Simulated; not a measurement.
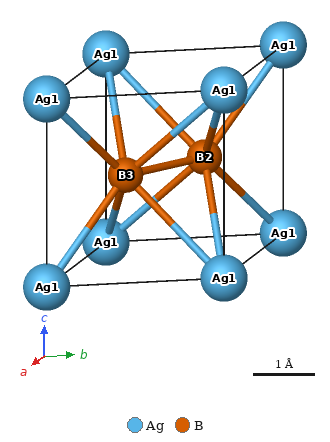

The structure as given in the input (ball-and-stick view of the cell of the calculation, seen slightly off an axis; atoms are numbered from 1 in the order of the input).

## Run report: AgB2, field-gradient calculation

The run: field-gradient calculation of AgB2 (P6/mmm, 3 atoms in the cell). Method and program: DFT, PBE, plane-wave PAW, default files, scalar-relativistic, no spin polarisation.

The structure derives from an entry of the Crystallography Open Database. Figures and captions count atoms from 1; the log counts them from 0 in places.

## Input
```yaml
crystal:
  lattice:
    - [3.0000016405, 0.0, 0.0]
    - [-1.5000008203, 2.5980776321, 0.0]
    - [0.0, 0.0, 3.24]
  atoms:
    - { symbol: Ag, position: [0.0, 0.0, 0.0] }
    - { symbol: B, position: [0.3333333333, 0.6666666667, 0.5] }
    - { symbol: B, position: [0.6666666667, 0.3333333333, 0.5] }
kpoints:
  mp_grid: { grid: [11, 11, 9] }
scf:
  occupations: { method: fermi_dirac, width: 0.05 }
hamiltonian:
  xc: pbe
  pseudopotentials: { kind: paw }
output:
  forces: true
  stress: true
  populations: true
  efg: { quadrupole_moments_barn: { B: 0.04059 }, contact_densities: true }
  write_density: true
  write_potential: true
  elf: true
  volumetric_format: npy
```

Run on 1 thread of Arm Neoverse V1, 112 GiB of memory available, shared host.

Command:
```bash
dft run input.yaml --threads 1 --pin off --max-ram 3072MiB --backend cpu --events-out ev --progress --plain --runs-dir out
```

## What the program printed
```
Ag: output.efg is read without spin–orbit coupling, which moves field gradients at and beside such atoms by some per cent and up to a factor of two; PAW files take it under magnetization.noncollinear and magnetization.spin_orbit
Engine: dft, aarch64-unknown-linux-gnu
Pseudopotentials: kind: paw
Pseudopotential: Ag, paw, valence charge 19, recommended cutoff 420 eV (normal), Ag.paw
Pseudopotential: B, paw, valence charge 3, recommended cutoff 420 eV (normal), B.paw
Functional definition: PBE
  parameter kappa = 0.804
  parameter beta = 0.06672455060314922
  exchange = pbe_x(kappa = kappa, mu = beta*pi^2/3)
  correlation = pbe_c(beta = beta)
Crystal: 3 atoms, lattice volume = 25.253 Å³
Basis set: ecut = 420 eV, 491 PW (Γ), exchange–correlation on 48×48×48 points (8 copies of the dense FFT grid, shifted against one another)
Bands: 17, of which v1, the nominal top of the filled ones, is band 13 counted from 1 (12 counted from 0)
Symmetry: 24 space group operations
Space group: P6/mmm (ITA 191), of the structure as read, at distance tolerance 2.9e-5 Å
k-points: 80 of 1089
Non-local potential: Ag, projectors of the file, l = 0: 3, l = 1: 2, l = 2: 2, l = 3: 1
Non-local potential: B, projectors of the file, l = 0: 2, l = 1: 2, l = 2: 1
PAW form: soft (Blöchl's): semilocal exchange-correlation on the pseudo side does not see the compensation charge
PAW one-centre angular grid: Ag, 590 points (default); XC on 64 Gauss nodes
PAW one-centre angular grid: B, 110 points (default); XC on 64 Gauss nodes
Initial density: superposition of atomic densities (neutral atoms: chi_scale 0, normalization atom), corrected by the library's trained network
Initial wavefunctions: pseudopotential atomic-orbital guess
Functional: x = pbe(κ = 0.804, μ = 0.2195149727645171), c = pbe(β = 0.06672455060314922)
SCF iter   1: F=—  HF=-7899.505079 eV  |F-HF|=—  |Δ(HF+E_count)|=         —  Δρ=2.01e-3  dr2=3.98e-4  ethr=1.77e-3  ⟨swp⟩=4.2  Hψ=5757  notcnv=0
preconditioner: auto → none  [metal: Δε(μ)=0.037 eV  Ē_g=12.718 eV  σ=0.050 eV  W_gap=0.18  n_scr=8 (ndim 8)  ℏωp=30.5 eV  f_vac=0.000  D(μ)=1.63/eV (n_scr^D=20)  sad-step TF]
SCF iter   2: F=—  HF=-7899.505426 eV  |F-HF|=—  |Δ(HF+E_count)|=   3.47e-4  Δρ=1.13e-3  dr2=1.43e-4  ethr=1.59e-6  ⟨swp⟩=2.0  Hψ=2670  notcnv=0
SCF iter   3: F=—  HF=-7899.505452 eV  |F-HF|=—  |Δ(HF+E_count)|=   2.58e-5  Δρ=1.13e-4  dr2=2.09e-6  ethr=5.72e-7  ⟨swp⟩=2.2  Hψ=1968  notcnv=0
SCF iter   4: F=—  HF=-7899.505452 eV  |F-HF|=—  |Δ(HF+E_count)|=   1.94e-7  Δρ=3.28e-5  dr2=1.60e-7  ethr=8.34e-9  ⟨swp⟩=2.0  Hψ=2313  notcnv=0
iter 5 did not close the SCF: its close was put off for the readings that it lacked (scf_convergence_deferred on its scf_iter line)
SCF iter   5: F=-7899.505452 eV  HF=-7899.505452 eV  |F-HF|=2.29e-9  |Δ(HF+E_count)|=   6.65e-9  Δρ=6.60e-6  dr2=6.93e-9  ethr=6.40e-10  ⟨swp⟩=2.8  Hψ=2341  notcnv=0
SCF iter   6: F=-7899.505452 eV  HF=-7899.505452 eV  |F-HF|=7.91e-11  |Δ(HF+E_count)|=   1.22e-9  Δρ=1.21e-6  dr2=2.15e-10  ethr=2.77e-11  ⟨swp⟩=4.5  Hψ=6858  notcnv=0
SCF 1 converged in 6 iterations: F = -7899.505452 eV  dr2 = 2.15e-10
  greatest PAW one-centre occupation: 1.000 electrons in one spin orbital (limit 2), on the Ag atom at site 0 (counted from 0), in its partial waves of l = 0
```

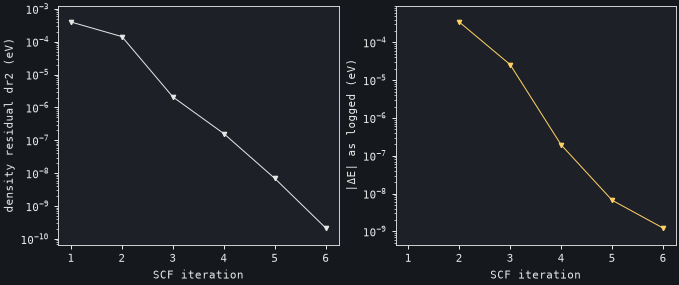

Convergence of the self-consistent field: density residual dr2 and size of the energy change against the SCF iteration. The residual falls at every step.

```
SCF converged after 6 iterations
Free energy (F): -7899.505452 eV
Harris-Foulkes:  -7899.505452 eV  (|F-HF|=7.91e-11)
Internal energy: -7899.492567 eV  (E = F + TS)
E sigma→0 (E₀):  -7899.499010 eV
Entropy (-TS):   -0.012884 eV (-4.295 meV/atom)
Fermi energy:    18.568244 eV
--- Per-component energies (eV) ---
  E_band       = -161.772776
  E_kinetic    = 633.613970
  E_local      = -2344.748111  (includes V_loc(G=0)·N_el)
  E_nonlocal   = 104.853238
  E_hartree    = 1088.192978
  E_xc         = -252.863739
  E_vxc        = -316.316305  (∫ρ·V_xc dr)
  E_paw        = -4058.942908  (= ΣΔE_a)
  E_vpaw       = -415.561146  (= ΣTr[D̂ρ^β])
  E_aug_tail   = 0.000326  (compensation charges beyond the density's cutoff)
  E_ewald      = -3069.598323
  E_smearing   = -0.012884  (= −TS)
  E_closure    = 0.000000  (closes the sum)
  Σ components = -7899.505452   (vs F -7899.505452, Δ=0.00e0)
--- Forces (eV/Å), atoms counted from 1 ---
  atom   1  Ag     0.00000000     0.00000000     0.00000000
  atom   2  B      0.00000000    -0.00000000     0.00000000
  atom   3  B      0.00000000     0.00000000    -0.00000000
  max |Σ_I F_I| component: 9.25e-18 eV/Å
--- Stress (GPa, compression-positive) ---
       43.168922       0.000000       0.000000
        0.000000      43.168922      -0.000000
        0.000000      -0.000000      76.227252
  P = ⅓ Tr σ = 54.1884 GPa (541.884 kbar)
--- PAW observables at the nuclei: V_zz in 10²¹ V/m², potentials from the cell's mean, atoms counted from 1 ---
  atom   1  Ag V_zz =    -6.674300   η = 0.0000   by run symmetry: allowed
            electrostatic potential = -7483.366499 V   contact ρ = 948404.949291 e/Å³
  atom   2  B  V_zz =    +2.741818   η = 0.0000   by run symmetry: allowed   C_q = +2.6910 MHz
            electrostatic potential = -336.160817 V   contact ρ = 487.016946 e/Å³
  atom   3  B  V_zz =    +2.741818   η = 0.0000   by run symmetry: allowed   C_q = +2.6910 MHz
            electrostatic potential = -336.160817 V   contact ρ = 487.016946 e/Å³
--- Band table (eV; the first three rows and the last of 80) ---
  k-point 0: bands = ["-74.5110", "-38.0050", "-38.0050", "-37.9618", "4.1651", "11.4189", "11.9461", "11.9461", "13.5075", "13.5075", "15.3257", "19.6309", "19.6309", "24.1693", "24.1693", "24.2665", "25.7348"]
  k-point 1: bands = ["-74.5109", "-38.0048", "-38.0048", "-37.9648", "4.3278", "11.3012", "12.0069", "12.0069", "13.4100", "13.4100", "14.9251", "19.4796", "19.4796", "24.5019", "24.5019", "25.0710", "25.6648"]
  k-point 2: bands = ["-74.5106", "-38.0042", "-38.0042", "-37.9723", "4.7976", "10.8275", "12.1697", "12.1697", "13.1775", "13.1775", "14.2386", "19.0938", "19.0938", "25.3994", "25.3994", "25.5002", "27.0523"]
  k-point 79: bands = ["-74.5023", "-38.0710", "-38.0546", "-37.9729", "8.3755", "9.0790", "11.5796", "12.0568", "12.1320", "14.0603", "16.7286", "17.1468", "17.9320", "19.1797", "22.2057", "28.7405", "30.8099"]
--- Löwdin populations: 3 sites ---
  site symbol       q [e]
     0     Ag     17.8521
     1      B      3.5474
     2      B      3.5474
  spilling = 0.002124 (of n_electrons = 25.000000)
```

## File populations.tsv
```
# site	symbol	l	j	q
# orbitals = lowdin
# n_electrons = 25.000000
# spilling = 0.002124
0	Ag	0_4S	-	1.969515
0	Ag	0_5S	-	0.353313
0	Ag	1_4P	-	5.991469
0	Ag	2_4D	-	9.537764
1	B	0_2S	-	0.814795
1	B	1_2P	-	2.732628
2	B	0_2S	-	0.814795
2	B	1_2P	-	2.732628
```

## File rho_z.tsv
```
# z_ang	rho[e/angstrom^3]
# format = dft-planar-average/11
# lattice	3.000001641	0.000000000	0.000000000
# lattice	-1.500000820	2.598077632	0.000000000
# lattice	0.000000000	0.000000000	3.240000000
# sites	3
# site	47	0.000000000	0.000000000	0.000000000
# site	5	-0.000000000	1.732051755	1.620000000
# site	5	1.500000820	0.866025877	1.620000000
0.000000	2.453082e0
0.135000	2.306159e0
0.270000	1.921585e0
0.405000	1.432754e0
0.540000	9.809644e-1
0.675000	6.596383e-1
0.810000	4.931421e-1
0.945000	4.472519e-1
1.080000	4.659140e-1
1.215000	5.095074e-1
1.350000	5.542488e-1
1.485000	5.844998e-1
1.620000	5.948306e-1
1.755000	5.844998e-1
1.890000	5.542488e-1
2.025000	5.095074e-1
2.160000	4.659140e-1
2.295000	4.472519e-1
2.430000	4.931421e-1
2.565000	6.596383e-1
2.700000	9.809644e-1
2.835000	1.432754e0
2.970000	1.921585e0
3.105000	2.306159e0
```

## File v_z.tsv
```
# z_ang	v_es[eV]	v_tot[eV]
# format = dft-planar-average/11
# xc	pbe
# density_cutoff_ev	1680
# datasets	Ag=:simpson_from_first_knot:soft	B=:simpson_from_first_knot:soft
# lattice	3.000001641	0.000000000	0.000000000
# lattice	-1.500000820	2.598077632	0.000000000
# lattice	0.000000000	0.000000000	3.240000000
# sites	3
# site	47	0.000000000	0.000000000	0.000000000
# site	5	-0.000000000	1.732051755	1.620000000
# site	5	1.500000820	0.866025877	1.620000000
0.000000	5.746475e0	-8.818895e0
0.135000	6.070068e0	-8.362950e0
0.270000	7.012177e0	-7.056440e0
0.405000	8.456418e0	-5.102008e0
0.540000	1.018159e1	-2.829010e0
0.675000	1.184835e1	-6.831135e-1
0.810000	1.311697e1	8.946487e-1
0.945000	1.327184e1	1.102712e0
1.080000	1.149582e1	-8.542770e-1
1.215000	8.227836e0	-4.480012e0
1.350000	4.818198e0	-8.388813e0
1.485000	2.373643e0	-1.124683e1
1.620000	1.501696e0	-1.225634e1
1.755000	2.373643e0	-1.124683e1
1.890000	4.818198e0	-8.388813e0
2.025000	8.227836e0	-4.480012e0
2.160000	1.149582e1	-8.542770e-1
2.295000	1.327184e1	1.102712e0
2.430000	1.311697e1	8.946487e-1
2.565000	1.184835e1	-6.831135e-1
2.700000	1.018159e1	-2.829010e0
2.835000	8.456418e0	-5.102008e0
2.970000	7.012177e0	-7.056440e0
3.105000	6.070068e0	-8.362950e0
```

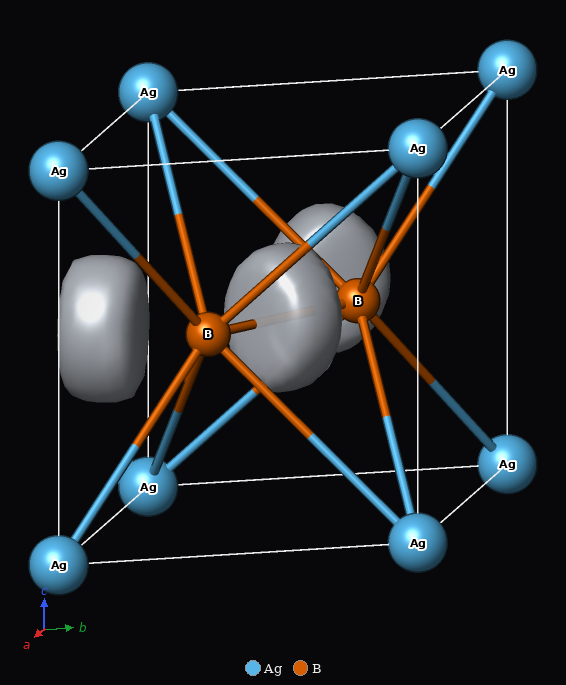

Isosurface of the electron localisation function at 0.75 (grey), seen slightly off an axis. Core shells and regions of very low density are left out. Sticks mark near contacts. The outline is the cell set on symmetry axes. Along the contacts the grid gives the following. B–B (1.73 Å): the ELF peaks at about 0.95 between the atoms (localised, shared-pair bonding). Ag–B (2.37 Å): the ELF peaks at about 0.50 in the valence shell of B, 0.7 Å from its nucleus, and drops to about 0.20 between the two atoms. The fields are those of the smooth PAW valence density.

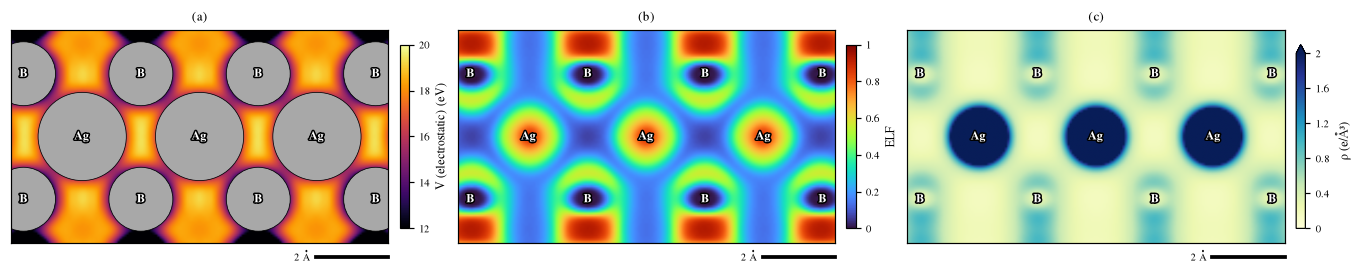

(a) electrostatic potential (local pseudopotential plus Hartree) felt by an electron; (b) electron localisation function; (c) valence electron density on the (110) plane of the conventional cell. Grey discs, where drawn, cover atomic cores. Atoms in the plane: Ag and B. Ag–B (2.37 Å): ρ at the midpoint is about 0.42 e/Å³; the ELF peaks at about 0.50 in the valence shell of B, 0.7 Å from its nucleus, and drops to about 0.20 between the two atoms. Away from the nuclei the density in this plane falls to 0.16 e/Å³ at its lowest. The strong features right at Ag lie inside the PAW spheres (semicore, d or f shells) and say nothing about bonding. Outside the cores the potential energy rises away from the atoms and is highest about 1.6 Å from the nearest atoms; outside the discs it spans about 7 eV, and its zero is arbitrary.

## Summary

```csv
quantity,value
outcome,converged
space group (tolerance 0.01 Å),P6/mmm (191)
electrons treated,25
free energy,−7899.5055 eV
Fermi energy,18.568 eV
pressure,54.19 GPa
field gradient V_zz (10²¹ V/m²),"Ag −6.67, B 2.74, B 2.74"
largest force (length of the vector),under 0.001 eV/Å
wall time,4.1 s
peak memory,0.35 GiB
```

## Remarks

The source structure is a doubtful database entry. Warnings of the run: the field gradients leave out spin–orbit coupling.
